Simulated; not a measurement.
# LiMg− (triplet): one geometry, many settings at distance Li1–Mg2 = 4.072 Å

What do other methods and options give for LiMg− (triplet) at this geometry, and how long do they take?

Program: an electronic-structure code, Gaussian basis. Level of theory: the settings change from run to run. These are calculated values, not measurements.

38 further runs of the same task are left out: 21 for a known fault of the program, 10 that didn't finish, 7 set aside as unsound or not needed.

### 1 What is computed

The geometry derives from a PBE0/def2-TZVPD stationary point (not a proven minimum). One bond is set to the value named and the two fragments are kept rigid.

2 atoms, charge -1, spin multiplicity 3.

Atoms are counted from 1 here; the program's logs count them from 0.

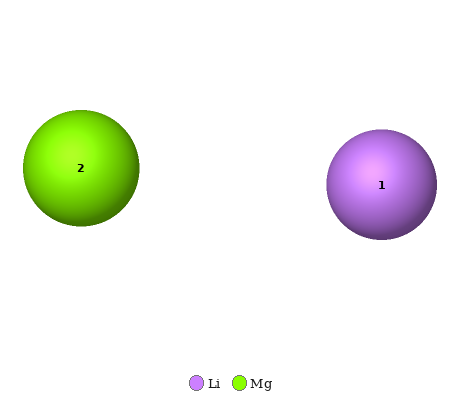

The structure; lithium purple, magnesium green; atoms are numbered from 1 in the order of the file.

### 2 CISDTQ/6-31G

Input file in.yaml:

```yaml
crystal:
  periodic: [false, false, false]
  atoms:
    - {symbol: Li, position_ang: [0.000000, 0.000000, 0.000000]}
    - {symbol: Mg, position_ang: [0.000000, 0.000000, 4.072000]}
basis:
  gaussian: {orbitals: 6-31G}
total_charge: -1
magnetization: {spin_polarized: false, initial_magnetization: 2}
hamiltonian: {pseudopotentials: {relativity: scalar}}
correlation: {active_space: {ras: {orbitals: [1, 2, 13], electrons: 4, max_holes: 4, max_particles: 4}, fixed_orbitals: true}}
```

Run with:

```console
dft run in.yaml --threads 1 --pin off --events-out ev --progress --plain --max-ram 2393MiB
```

The program printed:

```text
Functional definition: HF
  name "HF"
  cite "Fock, Z. Phys. 61, 126 (1930) doi:10.1007/BF01340294"
  parent pbe
  exchange = exact_x
  correlation = 0
258 factors; integrals over basis functions are off by at most 9.2e-5 eV
mean field evaluation 1: about -5640.0615 eV, gradient 3.5e0 eV
mean field evaluation 2: about -5640.0743 eV, gradient 3.5e0 eV
mean field evaluation 4: about -5640.5303 eV, gradient 3.7e-1 eV
mean field evaluation 8: about -5640.5350 eV, gradient 1.6e-3 eV
mean field evaluation 16: about -5640.5542 eV, gradient 1.9e-1 eV
mean field evaluation 32: about -5640.1763 eV, gradient 2.5e0 eV
mean field evaluation 64: about -5640.7119 eV, gradient 2.5e-1 eV
mean field evaluation 96: about -5640.7044 eV, gradient 2.3e-1 eV
mean field evaluation 128: about -5640.5350 eV, gradient 1.4e-2 eV
mean field -5640.71325178 eV, -207.2923885903 hartree, gradient 1.5e-6 eV, S^2 2.000000; 13 other end points of the search recorded, 0 dependent functions left out
reference -5640.71325178 eV, -207.2923885903 hartree; 9, 7 occupied and 13, 15 virtual orbitals, 258 factors
state -5641.60107123 eV, -207.3250153532 hartree
Total energy: -5641.60107123 eV, -207.3250153532 hartree
Relativity: scalar
```

Wall time 0.6 s (1 thread of Arm Neoverse V2, shared host).

From the report: 3,904 determinants.

### 3 BCCD on UHF/def2-mTZVP

Input file in.yaml:

```yaml
crystal:
  periodic: [false, false, false]
  atoms:
    - {symbol: Li, position_ang: [0.000000, 0.000000, 0.000000]}
    - {symbol: Mg, position_ang: [0.000000, 0.000000, 4.072000]}
basis:
  gaussian: {orbitals: def2-mTZVP}
total_charge: -1
magnetization: {spin_polarized: true, initial_magnetization: 2}
correlation: {method: bccd, electrons: all}
scf: {omitted_lower_state_checks: [cluster_reference]}
```

The command is unchanged.

The program printed (excerpt; [...] marks lines left out):

```text
Functional definition: HF
  name "HF"
  cite "Fock, Z. Phys. 61, 126 (1930) doi:10.1007/BF01340294"
  parent pbe
[...]
248 factors; integrals over basis functions are off by at most 1.2e-4 eV
[...]
mean field -5631.02109889 eV, -206.9362085410 hartree, gradient 1.3e-6 eV, S^2 2.009105; 10 other end points of the search recorded, 0 dependent functions left out
reference -5631.02109889 eV, -206.9362085410 hartree; 9, 7 occupied and 13, 15 virtual orbitals, 248 factors
second order -2.75800694 eV of doubles, -0.00000000 eV of singles
cycle   1  -2.95881487 eV  change   -2.0e-1 eV  update   5.4e-2
[...]
cycle  13  -3.09389671 eV  change    9.7e-6 eV  update   1.5e-5
Total energy: -5634.11499560 eV, -207.0499071480 hartree
Checks for a lower state left out: cluster_reference
```

Run time: 0.51 s. Hardware: 1 thread of Arm Neoverse V2, shared host.

From the report: ⟨S²⟩ of the determinant 2.009 (pure triplet: 2.00); correlation -3.0939 eV; largest double amplitude 0.09.

### 4 BCCD on ROHF/6-31++G**

Input file in.yaml:

```yaml
crystal:
  periodic: [false, false, false]
  atoms:
    - {symbol: Li, position_ang: [0.000000, 0.000000, 0.000000]}
    - {symbol: Mg, position_ang: [0.000000, 0.000000, 4.072000]}
basis:
  gaussian: {orbitals: "6-31++G**"}
total_charge: -1
magnetization: {spin_polarized: false, initial_magnetization: 2}
correlation: {method: bccd, electrons: outside_noble_gas, diis_vectors: 12}
output: {forces: true}
```

The command is unchanged.

The program printed (excerpt; [...] marks lines left out):

```text
Functional definition: HF
  name "HF"
  cite "Fock, Z. Phys. 61, 126 (1930) doi:10.1007/BF01340294"
  parent pbe
[...]
359 factors; integrals over basis functions are off by at most 4.1e-4 eV
[...]
mean field -5633.33191178 eV, -207.0211293483 hartree, gradient 3.2e-6 eV, S^2 2.000000; 30 other end points of the search recorded, 0 dependent functions left out
[...]
determinant -5633.33191178 eV, -207.0211293483 hartree, with singles and doubles -5634.50645108 eV, -207.0642928716 hartree
determinant -5633.30265267 eV, -207.0200540960 hartree, with singles and doubles -5634.44459649 eV, -207.0620197572 hartree
determinant -5632.98557186 eV, -207.0084015912 hartree, with singles and doubles -5634.06499939 eV, -207.0480698213 hartree
determinant -5632.74218577 eV, -206.9994573173 hartree, with singles and doubles -5633.85981381 eV, -207.0405293904 hartree
[...]
determinant -5633.30265267 eV, -207.0200540960 hartree, with singles and doubles -5634.44338276 eV, -207.0619751535 hartree
determinant -5632.98557186 eV, -207.0084015912 hartree, with singles and doubles -5634.05534091 eV, -207.0477148785 hartree
6 core orbitals not correlated: weight in the atoms' cores, before any rotation towards them, 1.000 or more for the frozen orbitals, at most 0.000 for the correlated occupied ones
reference -5633.33191178 eV, -207.0211293483 hartree; 3, 1 occupied and 33, 35 virtual orbitals, 359 factors
second order -0.76298784 eV of doubles, -0.02626501 eV of singles
cycle   1  -1.17565153 eV  change   -4.6e-3 eV  update   7.3e-3
[...]
cycle  21  -1.17136408 eV  change    4.8e-9 eV  update   2.5e-8
[...]
Total energy: -5634.50327586 eV, -207.0641761842 hartree
Atom 0 at     0.000000     0.000000     0.000000 Å, force    -0.000000    -0.000000     0.198423 eV/Å
Atom 1 at     0.000000     0.000000     4.072000 Å, force    -0.000000     0.000000    -0.198423 eV/Å
Dipole moment:     0.000000    -0.000000     2.162415 e Å
```

It took 6 s on 1 thread of Arm Neoverse V2, shared host.

From the report: correlation -1.1714 eV; largest double amplitude 0.06.

### 5 CASCI(4,5)/6-31++G**

in.yaml, as its differences from that of step 4:

```diff
@@ -9,3 +9,3 @@
 magnetization: {spin_polarized: false, initial_magnetization: 2}
-correlation: {method: bccd, electrons: outside_noble_gas, diis_vectors: 12}
-output: {forces: true}
+correlation: {active_space: {window: {electrons: 4, orbitals: 5}, fixed_orbitals: true, states: [{multiplicity: 3, weights: [0.5, 0.5, 0.5]}]}}
+accuracy: high
```

Same command.

The program printed (excerpt; [...] marks lines left out):

```text
Functional definition: HF
  name "HF"
  cite "Fock, Z. Phys. 61, 126 (1930) doi:10.1007/BF01340294"
  parent pbe
[...]
668 factors; integrals over basis functions are off by at most 3.9e-9 eV
[...]
mean field -5633.33191545 eV, -207.0211294834 hartree, gradient 7.0e-8 eV, S^2 2.000000; 19 other end points of the search recorded, 0 dependent functions left out
reference -5633.33191545 eV, -207.0211294834 hartree; 9, 7 occupied and 33, 35 virtual orbitals, 668 factors
state -5633.33281043 eV, -207.0211623731 hartree
state -5632.94810957 eV, -207.0070248773 hartree
state -5632.79254852 eV, -207.0013081143 hartree
WARN: the results are in doubt because the space or a class takes a part of the degenerate orbitals at 2.2898 eV
Total energy: -5633.02448951 eV, -207.0098317882 hartree
In doubt: the space or a class takes a part of the degenerate orbitals at 2.2898 eV
```

Wall time 1.3 s (1 thread of Arm Neoverse V2, shared host).

From the report: 52 determinants; active occupations (of the averaged states) 1.99, 1.00, 0.34, 0.33, 0.33. Mind the lines of doubt at the end of the log.

### 6 NEVPT4(SD)(2,6)/STO-3G

Input file in.yaml:

```yaml
crystal:
  periodic: [false, false, false]
  atoms:
    - {symbol: Li, position_ang: [0.000000, 0.000000, 0.000000]}
    - {symbol: Mg, position_ang: [0.000000, 0.000000, 4.072000]}
basis:
  gaussian: {orbitals: STO-3G, point_charges: [{charge: -0.50, position_ang: [4.732, 0.305, -0.914]}]}
total_charge: -1
magnetization: {spin_polarized: false, initial_magnetization: 2}
correlation: {method: fic_nevpt4_sd, electrons: outside_noble_gas, active_space: {window: {electrons: 2, orbitals: 6}}}
scf: {lower_state_search: off}
```

The command is unchanged.

The program printed (excerpt; [...] marks lines left out):

```text
Functional definition: HF
  name "HF"
  cite "Fock, Z. Phys. 61, 126 (1930) doi:10.1007/BF01340294"
  parent pbe
[...]
141 factors; integrals over basis functions are off by at most 6.9e-4 eV
[...]
mean field -5555.26048566 eV, -204.1520573571 hartree, gradient 2.0e-6 eV, S^2 2.000000; 0 other end points of the search recorded, 0 dependent functions left out
reference -5555.26048566 eV, -204.1520573571 hartree; 9, 7 occupied and 5, 7 virtual orbitals, 141 factors
state -5555.26066191 eV, -204.1520638343 hartree
state -5555.26066191 eV, -204.1520638343 hartree; corrected -5556.07587038 eV, -204.1820221928 hartree
WARN: 4 active orbitals are nearly empty or full. The corrections depend on them more than the energy does, and are more stable in an active space without them
Total energy: -5556.07587038 eV, -204.1820221928 hartree
Checks for a lower state left out: stability, starts, cluster_reference, orbital_swaps, neighbouring_geometries, increment
```

It took 0.21 s on 1 thread of Arm Neoverse V2, shared host.

From the report: 36 determinants; active occupations 1.00, 1.00, 0.00, 0.00, 0.00, 0.00. The report marks this result as in doubt.

### 7 NEVPT2(2,6)/STO-3G

Input file in.yaml:

```yaml
crystal:
  periodic: [false, false, false]
  atoms:
    - {symbol: Li, position_ang: [0.000000, 0.000000, 0.000000]}
    - {symbol: Mg, position_ang: [0.000000, 0.000000, 4.072000]}
basis:
  gaussian: {orbitals: STO-3G}
total_charge: -1
magnetization: {spin_polarized: false, initial_magnetization: 2}
correlation: {method: sc_nevpt2, electrons: outside_noble_gas, active_space: {window: {electrons: 2, orbitals: 6}}}
```

Same command.

The program printed (excerpt; [...] marks lines left out):

```text
Functional definition: HF
  name "HF"
  cite "Fock, Z. Phys. 61, 126 (1930) doi:10.1007/BF01340294"
  parent pbe
[...]
141 factors; integrals over basis functions are off by at most 6.9e-4 eV
[...]
mean field -5556.70509980 eV, -204.2051459476 hartree, gradient 2.8e-6 eV, S^2 2.000000; 8 other end points of the search recorded, 0 dependent functions left out
reference -5556.70509980 eV, -204.2051459476 hartree; 9, 7 occupied and 5, 7 virtual orbitals, 141 factors
state -5556.70527648 eV, -204.2051524405 hartree
state -5556.70527648 eV, -204.2051524405 hartree; corrected -5557.14404762 eV, -204.2212769824 hartree
WARN: 4 active orbitals are nearly empty or full. The corrections depend on them more than the energy does, and are more stable in an active space without them
Total energy: -5557.14404762 eV, -204.2212769824 hartree
```

It took 0.18 s on 1 thread of Arm Neoverse V2, shared host.

From the report: 8 determinants; active occupations 1.00, 1.00, 0.00, 0.00, 0.00, 0.00. The report marks this result as in doubt.

### 8 BCCD/def2-mTZVP

Input file in.yaml:

```yaml
crystal:
  periodic: [false, false, false]
  atoms:
    - {symbol: Li, position_ang: [0.000000, 0.000000, 0.000000]}
    - {symbol: Mg, position_ang: [0.000000, 0.000000, 4.072000]}
basis:
  gaussian: {orbitals: def2-mTZVP, fitting: {mean_field: def2-universal-jkfit}}
total_charge: -1
magnetization: {spin_polarized: false, initial_magnetization: 2}
hamiltonian: {xc: {name: PBE0}}
correlation: {method: bccd, electrons: outside_noble_gas, diis_vectors: 12}
```

Same command.

The program printed (excerpt; [...] marks lines left out):

```text
Functional definition: PBE0
  name "PBE0"
  cite "Adamo & Barone, J. Chem. Phys. 110, 6158 (1999) doi:10.1063/1.478522"
  cite "Perdew, Burke & Ernzerhof, Phys. Rev. Lett. 77, 3865 (1996) doi:10.1103/PhysRevLett.77.3865"
  parent pbe
[...]
163 factors; integrals over basis functions are off by at most 1.2e0 eV
[...]
mean field -5642.34583609 eV, -207.3523849569 hartree, gradient 6.5e-6 eV, S^2 2.000000; 11 other end points of the search recorded, 0 dependent functions left out
[...]
6 core orbitals not correlated: weight in the atoms' cores, before any rotation towards them, 1.000 or more for the frozen orbitals, at most 0.000 for the correlated occupied ones
reference -5630.80793267 eV, -206.9283748269 hartree; 3, 1 occupied and 13, 15 virtual orbitals, 163 factors
second order -0.43555265 eV of doubles, -0.07227883 eV of singles
cycle   1  -0.68213002 eV  change   -1.8e-1 eV  update   6.0e-2
[...]
cycle  15  -0.80895828 eV  change   -3.1e-8 eV  update   3.0e-6
Total energy: -5631.61689095 eV, -206.9581034954 hartree
```

It took 2.3 s on 1 thread of Arm Neoverse V2, shared host.

From the report: correlation -0.8090 eV; largest double amplitude 0.09.

### 9 CCSDT(Q)/B on ROHF/x2c-TZVPPall

Input file in.yaml:

```yaml
crystal:
  periodic: [false, false, false]
  atoms:
    - {symbol: Li, position_ang: [0.000000, 0.000000, 0.000000]}
    - {symbol: Mg, position_ang: [0.000000, 0.000000, 4.072000]}
basis:
  gaussian: {orbitals: x2c-TZVPPall, point_charges: [{charge: -1.00, position_ang: [3.012, -0.098, 0.958]}]}
total_charge: -1
magnetization: {spin_polarized: false, initial_magnetization: 2}
correlation: {method: ccsdt_q_b, electrons: outside_noble_gas}
```

The command is unchanged.

The program printed (excerpt; [...] marks lines left out):

```text
Functional definition: HF
  name "HF"
  cite "Fock, Z. Phys. 61, 126 (1930) doi:10.1007/BF01340294"
  parent pbe
[...]
733 factors; integrals over basis functions are off by at most 2.3e-7 eV
[...]
mean field -5639.40115912 eV, -207.2441700743 hartree, gradient 2.1e-6 eV, S^2 2.000000; 18 other end points of the search recorded, 0 dependent functions left out
[...]
determinant -5639.40115912 eV, -207.2441700743 hartree, with singles and doubles -5640.63841564 eV, -207.2896384127 hartree
determinant -5639.23504523 eV, -207.2380655013 hartree, with singles and doubles -5640.51301166 eV, -207.2850299013 hartree
determinant -5638.86514625 eV, -207.2244719648 hartree, with singles and doubles -5640.15866384 eV, -207.2720078594 hartree
determinant -5637.40945345 eV, -207.1709762409 hartree, with singles and doubles -5638.91091794 eV, -207.2261540433 hartree
[...]
determinant -5639.40115912 eV, -207.2441700743 hartree, with singles and doubles -5640.62496104 eV, -207.2891439652 hartree
determinant -5639.23504523 eV, -207.2380655013 hartree, with singles and doubles -5640.49737558 eV, -207.2844552861 hartree
determinant -5638.86514625 eV, -207.2244719648 hartree, with singles and doubles -5640.14185113 eV, -207.2713900035 hartree
6 core orbitals not correlated: weight in the atoms' cores, before any rotation towards them, 1.000 or more for the frozen orbitals, at most 0.000 for the correlated occupied ones
reference -5639.40115912 eV, -207.2441700743 hartree; 3, 1 occupied and 42, 44 virtual orbitals, 733 factors
second order -0.77224099 eV of doubles, -0.04185688 eV of singles
cycle   1  -1.05676498 eV  change   -2.4e-1 eV  update   7.9e-2
[...]
cycle  23  -1.27205218 eV  change    4.0e-8 eV  update   4.5e-7
perturbative correction -0.00028638 eV, -0.0000105243 hartree
Total energy: -5640.67349768 eV, -207.2909276541 hartree
Relativity: scalar
```

Wall time 17 s (1 thread of Arm Neoverse V2, shared host).

From the report: correlation -1.2723 eV; T1 0.047; largest double amplitude 0.13.

### 10 NEVPT4(SD)(2,5)/6-31++G**

Input file in.yaml:

```yaml
crystal:
  periodic: [false, false, false]
  atoms:
    - {symbol: Li, position_ang: [0.000000, 0.000000, 0.000000]}
    - {symbol: Mg, position_ang: [0.000000, 0.000000, 4.072000]}
basis:
  gaussian: {orbitals: "6-31++G**"}
total_charge: -1
magnetization: {spin_polarized: false, initial_magnetization: 2}
correlation: {method: fic_nevpt4_sd, electrons: outside_noble_gas, active_space: {window: {electrons: 2, orbitals: 5}, states: [{multiplicity: 3, weights: [1, 0.5, 1, 1]}]}}
```

Same command.

The program printed (excerpt; [...] marks lines left out):

```text
Functional definition: HF
  name "HF"
  cite "Fock, Z. Phys. 61, 126 (1930) doi:10.1007/BF01340294"
  parent pbe
[...]
614 factors; integrals over basis functions are off by at most 2.5e-7 eV
[...]
mean field -5633.33191545 eV, -207.0211294831 hartree, gradient 3.6e-6 eV, S^2 2.000000; 19 other end points of the search recorded, 0 dependent functions left out
reference -5633.33191545 eV, -207.0211294831 hartree; 9, 7 occupied and 33, 35 virtual orbitals, 614 factors
state -5633.29522288 eV, -207.0197810561 hartree
state -5633.29492187 eV, -207.0197699944 hartree
state -5633.27245520 eV, -207.0189443594 hartree
state -5632.94857323 eV, -207.0070419166 hartree
state -5633.29522288 eV, -207.0197810561 hartree; corrected -5634.40552587 eV, -207.0605839386 hartree
state -5633.29492187 eV, -207.0197699944 hartree; corrected -5634.40548772 eV, -207.0605825366 hartree
state -5633.27245520 eV, -207.0189443594 hartree; corrected -5634.46971659 eV, -207.0629429038 hartree
state -5632.94857323 eV, -207.0070419166 hartree; corrected -5634.03197130 eV, -207.0468560612 hartree
Total energy: -5634.31713075 eV, -207.0573354777 hartree
```

It took 2.2 s on 1 thread of Arm Neoverse V2, shared host.

From the report: 12 determinants; active occupations (of the averaged states) 1.00, 0.29, 0.29, 0.29, 0.14.

### 11 All runs side by side

 † marks a result that the program doubts.

| level | correlated | functions | energy (eV) | time |
| --- | --- | --- | --- | --- |
| CISDTQ/6-31G (relativity set) | outside noble gas | 22 | -5641.6011 | 0.6 s |
| BCCD on UHF/def2-mTZVP | all | 22 | -5634.1150 | 0.51 s |
| BCCD on ROHF/6-31++G** | outside noble gas | 42 | -5634.5033 | 6 s |
| CASCI(4,5)/6-31++G** (mean of several states) † |  | 42 | -5633.0245 | 1.3 s |
| NEVPT4(SD)(2,6)/STO-3G (beside a point charge) † | outside noble gas | 14 | -5556.0759 | 0.21 s |
| NEVPT2(2,6)/STO-3G † | outside noble gas | 14 | -5557.1440 | 0.18 s |
| BCCD/def2-mTZVP (on PBE0 orbitals) | outside noble gas | 22 | -5631.6169 | 2.3 s |
| CCSDT(Q)/B on ROHF/x2c-TZVPPall (beside a point charge) | outside noble gas | 51 | -5640.6735 | 17 s |
| NEVPT4(SD)(2,5)/6-31++G** (mean of several states) | outside noble gas | 42 | -5634.3171 | 2.2 s |

### 12 Summary of results

```
quantity                                                          value
    runs                                                              9
quickest                                   NEVPT2(2,6)/STO-3G †, 0.18 s
 slowest  CCSDT(Q)/B on ROHF/x2c-TZVPPall (beside a point charge), 17 s
```

**Reading.** Total energies in different bases, with other cores or another treatment of relativity can't be set against each other. CCSDT(Q)/B on ROHF/x2c-TZVPPall (beside a point charge) took 92 times as long as NEVPT2(2,6)/STO-3G †; the jobs differ in more than the method.
